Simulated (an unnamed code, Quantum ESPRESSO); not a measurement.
# LiCl: heat capacity C_V against temperature, fitted and tested on a withheld row

The database entry behind the starting cell differs from later determinations by our own check (0.1 to 0.3 % short, probably kX units), so it need not match the best structure at ambient conditions.

System: LiCl, 1 Li and 1 Cl in the cell, space group Fm-3m. Cell as run: a = 3.516, b = 3.516, c = 3.516 Å, angles 60.0, 60.0, 60.0°, 2 atoms.

Method: DFT LDA, scalar-relativistic, plane waves, JTH PAW pseudopotentials (Quantum ESPRESSO 7.5). Settings shared by all rows: cutoff 50 Ry, 8×8×8 k-mesh, fixed occupations, 4×4×4 q-mesh, acoustic sum rule “crystal”, DOS mesh 16×16×16. QE JTH and the unnamed code, PseudoDojo differ by 2.5 cm⁻¹ in the root mean square and by 4.2 cm⁻¹ at most, 1.0 % of the highest mode compared (acoustic modes at Γ left out; ph.x's values are those before the sum rule); the two use different potentials, and the cell was not relaxed for the second set. These are harmonic frequencies at zero temperature: anharmonic shifts and linewidths and thermal expansion are left out.

Harmonic thermodynamic functions per atom, summed over the density of states scaled to three modes an atom; melting is ignored.

Results; the value marked ? is withheld:

```
temperature (K)  heat capacity C_V (J/mol-atom/K)
              0                              0.00
             50                              4.14
            100                             12.78
            200                             20.40
            300                             22.72
            400                             23.64
            500                             24.10
            600                             24.35
            700                             24.50
            800                             24.61
            900                             24.68
           1000                                 ?
```

What heat capacity C_V should the row at temperature = 1000 K hold? Fit a suitable law to the other rows.

**Law.** At high temperature the harmonic heat capacity approaches 3R as C_V = 3R (1 − Θ²/20T² + b/T⁴), a parabola in 1/T², with Θ the second-moment Debye temperature. Only rows above 0.85 × 3R are used. In symbols, C_V = c0 + c1 w + c2 w², w = 10⁴/T², with heat capacity C_V in J/mol-atom/K.

**Fit.** Least squares on 7 rows gives c0 = 24.947, c1 = -21.9687 and c2 = 17.3162.

```
temperature (K)         w  computed     fit  computed − fit
            300   0.11111     22.72  22.720           0.000
            400    0.0625     23.64  23.642          -0.002
            500      0.04     24.10  24.096           0.004
            600  0.027778     24.35  24.350           0.000
            700  0.020408     24.50  24.506          -0.006
            800  0.015625     24.61  24.608           0.002
            900  0.012346     24.68  24.678           0.002
```

The intercept, 24.95, stands against 3R = 24.94 J/(mol K). From the linear term, Θ = √(−20 × 10⁴ c1 / c0) = 420 K.

**Prediction.** At temperature = 1000 K, w = 0.01, so the law predicts 24.729 J/mol-atom/K. The computed value is 24.73 J/mol-atom/K, within one unit of its last digit of the prediction. The row lies beyond the fitted rows, so this is an extrapolation. The miss is of the size of the rounding of the printed values.

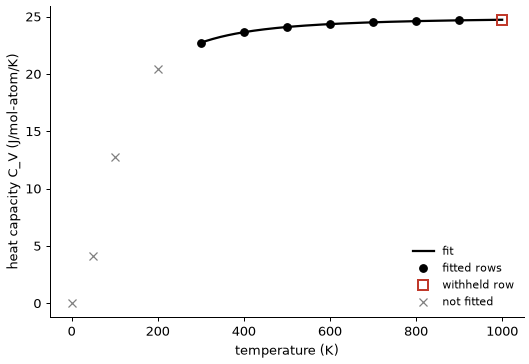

The rows, the fitted law and the withheld row.

Measured cost of this study's runs, whether or not they are used above (LDA, LiCl, 2 atoms, k-mesh 8×8×8, cutoff 50 Ry), on shared hosts:

| program | run | q-mesh | hardware | wall time |
| --- | --- | --- | --- | --- |
| Quantum ESPRESSO's pw.x | SCF | – | 2 MPI ranks of Intel Xeon Platinum 8375C at 2.90GHz (Ice Lake) | 3.4 s |
| Quantum ESPRESSO's ph.x | phonons by linear response | 4×4×4 | 2 MPI ranks of Intel Xeon Platinum 8375C at 2.90GHz (Ice Lake) | 11 min |
| Quantum ESPRESSO's matdyn.x | phonon density of states | 4×4×4 | 1 thread of Intel Xeon Platinum 8375C at 2.90GHz (Ice Lake) | 4.8 s |

Each time is that of one step. Some steps read the files of earlier runs, which need not all be listed here.

[Host names and launcher messages were left out of these logs when they were recorded.]

[Logs are printed without paths, hosts, clocks, repeated set-up lines and the standing remarks that a program may print on its own settings, such as how far it seeks lower states.]

[Hosts, paths, dates, database ids (printed as entryN), source tags and the programs' standing remarks are cut or masked in the printed files.]
